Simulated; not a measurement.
# Single-point calculation of Si

System: Si (Fd-3m, 2 atoms in the cell).
Method: DFT PBE, scalar-relativistic, plane waves, PAW, no spin polarisation.

The structure derives from a Materials Project entry. It belongs to a series of runs on one base structure; here: band edges sought over the zone. Figures and captions count atoms from 1; the log counts them from 0 in places.

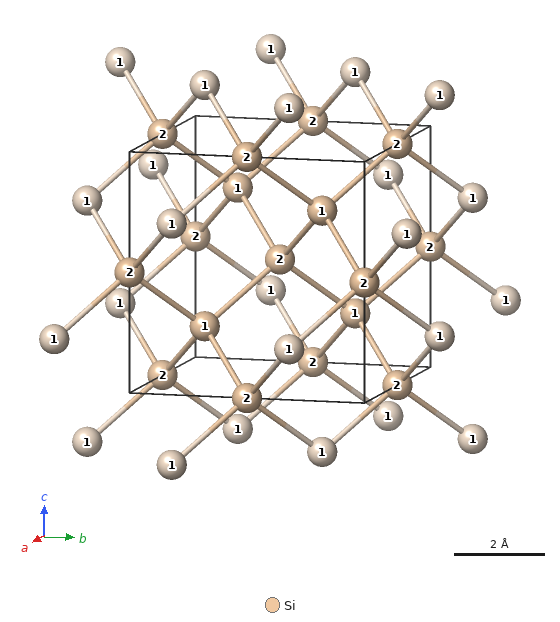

Figure 1. The structure as given in the input (ball-and-stick view of the cell 4 times as large as that of the calculation, set on its symmetry axes, seen slightly off an axis; neighbours outside the cell are drawn fainter; atoms are numbered from 1 in the order of the input). Near neighbours in the crystal (not all of them lie inside the picture): Si has 4 Si at 2.37 Å.

The input:
```yaml
crystal:
  lattice:
    - [0.0, 2.7350468771, 2.7350468771]
    - [2.7350468771, 0.0, 2.7350468771]
    - [2.7350468771, 2.7350468771, 0.0]
  atoms:
    - { symbol: Si, position: [0.75, 0.75, 0.75] }
    - { symbol: Si, position: [0.5, 0.5, 0.5] }
basis:
  ecutwfc: 420
  xc_grid: 2
kpoints:
  mp_grid: { grid: [8, 8, 8] }
  band_path: { path: [VBM, CBM], npoints: 2 }
hamiltonian:
  xc: pbe
scf:
  occupations: { method: gaussian, width: 0.01 }
output:
  forces: true
  stress: true
  eigenvalues: true
```

Launched with:
```bash
dft run input.yaml --threads 4 --pin off --max-ram 8192MiB --backend cpu --events-out ev --progress --plain --runs-dir out
```

The program's output:
```
Engine: dft, x86_64-unknown-linux-gnu
Pseudopotentials: kind: paw
Pseudopotential: Si, paw, valence charge 4, recommended cutoff 420 eV (normal), Si.paw
Functional definition: PBE
  parameter kappa = 0.804
  parameter beta = 0.06672455060314922
  exchange = pbe_x(kappa = kappa, mu = beta*pi^2/3)
  correlation = pbe_c(beta = beta)
Crystal: 2 atoms, lattice volume = 40.919 Å³
Basis set: ecut = 420 eV, 821 PW (Γ), exchange–correlation on 54×54×54 points (8 copies of the dense FFT grid, shifted against one another)
Bands: 8, of which v1, the nominal top of the filled ones, is band 4 counted from 1 (3 counted from 0)
Symmetry: 48 space group operations
Space group: Fd-3m (ITA 227), of the structure as read, at distance tolerance 3.4e-5 Å
k-points: 29 of 512
Non-local potential: Si, projectors of the file, l = 0: 2, l = 1: 2, l = 2: 2
PAW form: soft (Blöchl's): semilocal exchange-correlation on the pseudo side does not see the compensation charge
PAW one-centre angular grid: Si, 110 points (default); XC on 64 Gauss nodes
Initial density: superposition of atomic densities (neutral atoms: chi_scale 0, normalization atom), corrected by the library's trained network
Initial wavefunctions: pseudopotential atomic-orbital guess
Functional: x = pbe(κ = 0.804, μ = 0.2195149727645171), c = pbe(β = 0.06672455060314922)
SCF iter   1: F=—  HF=-1271.616088 eV  |F-HF|=—  |Δ(HF+E_count)|=         —  Δρ=1.25e-3  dr2=4.01e-4  ethr=1.77e-3  ⟨swp⟩=6.2  Hψ=2111  notcnv=0
preconditioner: auto → none  [insulator: Δε(μ)=0.647 eV  Ē_g=9.378 eV  σ=0.010 eV  W_gap=1.00  n_scr=8 (ndim 8)  ℏωp=16.4 eV  f_vac=0.000  D(μ)=0.00/eV (n_scr^D=0)  ε∞_Penn≈4.1]
SCF iter   2: F=—  HF=-1271.616449 eV  |F-HF|=—  |Δ(HF+E_count)|=   3.61e-4  Δρ=5.10e-4  dr2=5.97e-5  ethr=5.01e-6  ⟨swp⟩=2.1  Hψ=668  notcnv=0
SCF iter   3: F=—  HF=-1271.616495 eV  |F-HF|=—  |Δ(HF+E_count)|=   4.58e-5  Δρ=9.85e-5  dr2=2.50e-6  ethr=7.46e-7  ⟨swp⟩=2.1  Hψ=350  notcnv=0
iter 4 did not close the SCF: its close was put off for the readings that it lacked (scf_convergence_deferred on its scf_iter line)
SCF iter   4: F=-1271.616497 eV  HF=-1271.616497 eV  |F-HF|=1.95e-8  |Δ(HF+E_count)|=   1.75e-6  Δρ=1.29e-5  dr2=4.51e-8  ethr=3.12e-8  ⟨swp⟩=2.0  Hψ=348  notcnv=0
iter 5 did not close the SCF: its close was put off for the readings that it lacked (scf_convergence_deferred on its scf_iter line)
SCF iter   5: F=-1271.616497 eV  HF=-1271.616497 eV  |F-HF|=4.35e-10  |Δ(HF+E_count)|=   2.55e-8  Δρ=1.31e-6  dr2=2.62e-10  ethr=5.64e-10  ⟨swp⟩=2.8  Hψ=356  notcnv=0
SCF iter   6: F=-1271.616497 eV  HF=-1271.616497 eV  |F-HF|=2.27e-13  |Δ(HF+E_count)|=  6.58e-10  Δρ=3.95e-8  dr2=3.24e-13  ethr=3.27e-12  ⟨swp⟩=1.0  Hψ=694  notcnv=0
SCF 1 converged in 6 iterations: F = -1271.616497 eV  dr2 = 3.24e-13
  greatest PAW one-centre occupation: 0.633 electrons in one spin orbital (limit 2), on the Si atom at site 1 (counted from 0), in its partial waves of l = 0
```

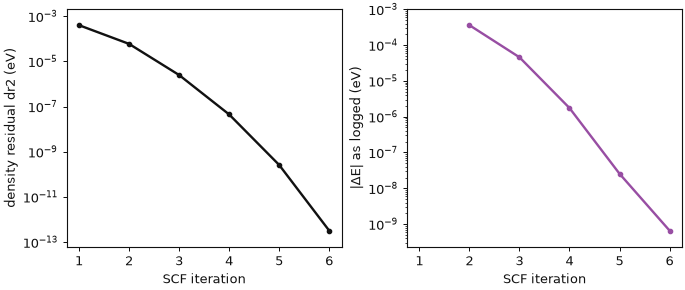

Figure 2. Convergence of the self-consistent field: density residual dr2 and size of the energy change against the SCF iteration. The residual falls at every step.

```
NSCF: frozen V_eff on 16 k-points
NSCF: frozen V_eff on 16 k-points
NSCF: frozen V_eff on 16 k-points
NSCF: frozen V_eff on 16 k-points
NSCF: frozen V_eff on 1 k-points
NSCF: frozen V_eff on 3 k-points
NSCF: frozen V_eff on 13 k-points
NSCF: frozen V_eff on 11 k-points
NSCF: frozen V_eff on 7 k-points
NSCF: frozen V_eff on 13 k-points
NSCF: frozen V_eff on 12 k-points
NSCF: frozen V_eff on 4 k-points
NSCF: frozen V_eff on 6 k-points
NSCF: frozen V_eff on 6 k-points
NSCF: frozen V_eff on 6 k-points
NSCF: frozen V_eff on 4 k-points
NSCF: frozen V_eff on 6 k-points
NSCF: frozen V_eff on 4 k-points
NSCF: frozen V_eff on 4 k-points
NSCF: frozen V_eff on 2 k-points
NSCF: frozen V_eff on 3 k-points
SCF converged after 6 iterations
Free energy (F): -1271.616497 eV
Harris-Foulkes:  -1271.616497 eV  (|F-HF|=2.27e-13)
Internal energy: -1271.616497 eV  (E = F + TS)
E sigma→0 (E₀):  -1271.616497 eV
Fermi energy:    6.329399 eV
--- Per-component energies (eV) ---
  E_band       = 8.031161
  E_kinetic    = 80.156523
  E_local      = -56.161360  (includes V_loc(G=0)·N_el)
  E_nonlocal   = 51.743672
  E_hartree    = 15.187322
  E_xc         = -110.122671
  E_vxc        = -93.154805  (∫ρ·V_xc dr)
  E_paw        = -1025.533991  (= ΣΔE_a)
  E_vpaw       = -4.927527  (= ΣTr[D̂ρ^β])
  E_aug_tail   = 0.000013  (compensation charges beyond the density's cutoff)
  E_ewald      = -226.886004
  E_smearing   = -0.000000  (= −TS)
  E_closure    = 0.000000  (closes the sum)
  Σ components = -1271.616497   (vs F -1271.616497, Δ=0.00e0)
--- Forces (eV/Å), atoms counted from 1 ---
  atom   1  Si    -0.00000000     0.00000000    -0.00000000
  atom   2  Si    -0.00000000     0.00000000     0.00000000
  max |Σ_I F_I| component: 2.78e-17 eV/Å
--- Stress (GPa, compression-positive) ---
        0.011548      -0.000000       0.000000
       -0.000000       0.011548      -0.000000
        0.000000      -0.000000       0.011548
  P = ⅓ Tr σ = 0.0115 GPa (0.115 kbar)
--- Band table (eV; the first three rows and the last of 29) ---
  k-point 0: bands = ["-5.8086", "6.0052", "6.0052", "6.0052", "8.5564", "8.5564", "8.5564", "9.1216"]
  k-point 1: bands = ["-5.6083", "4.4126", "5.7223", "5.7223", "8.4404", "8.9720", "8.9720", "10.5251"]
  k-point 2: bands = ["-5.0242", "2.1175", "5.2593", "5.2593", "7.9566", "9.4903", "9.4903", "12.7442"]
  k-point 28: bands = ["-1.5884", "-1.5884", "2.2449", "2.2449", "10.2743", "10.2743", "10.9285", "10.9285"]
```

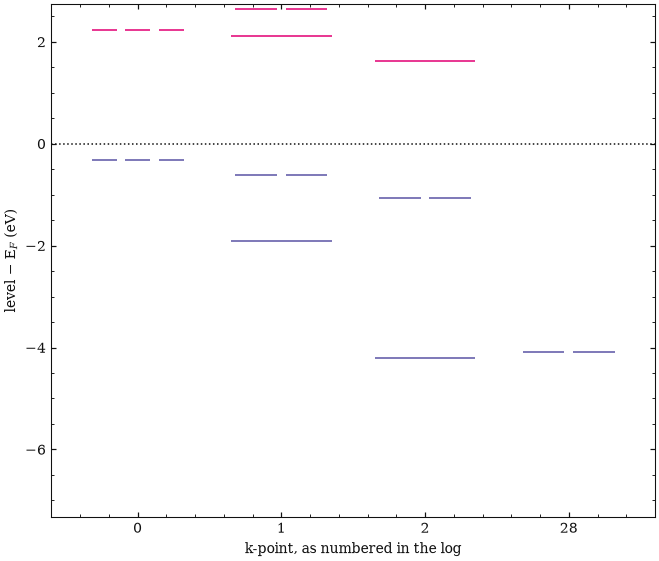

Figure 3. Kohn–Sham levels near the Fermi level (dotted) at the few k-points that the log prints; levels within 0.02 eV of each other stand side by side. Among these points the highest filled and lowest empty levels are 1.95 eV apart; the gap on the full mesh, 0.65 eV, has an edge at a point that isn't printed.

Results in brief:

```json
{"quantity": "outcome", "value": "converged"}
{"quantity": "space group (tolerance 0.01 Å)", "value": "Fd-3m (227)"}
{"quantity": "electrons treated", "value": "8"}
{"quantity": "free energy", "value": "−1271.6165 eV"}
{"quantity": "Fermi energy", "value": "6.329 eV"}
{"quantity": "gap on the k-point mesh", "value": "0.65 eV"}
{"quantity": "gap on the band path", "value": "0.61 eV"}
{"quantity": "pressure", "value": "0.01 GPa"}
{"quantity": "largest force (length of the vector)", "value": "under 0.001 eV/Å"}
{"quantity": "hardware", "value": "4 threads of Intel Xeon @ 2.70GHz, 189 GiB of memory available, shared host"}
{"quantity": "wall time", "value": "2.3 s (CPU time 4.7 s)"}
{"quantity": "peak memory", "value": "0.3 GiB"}
```
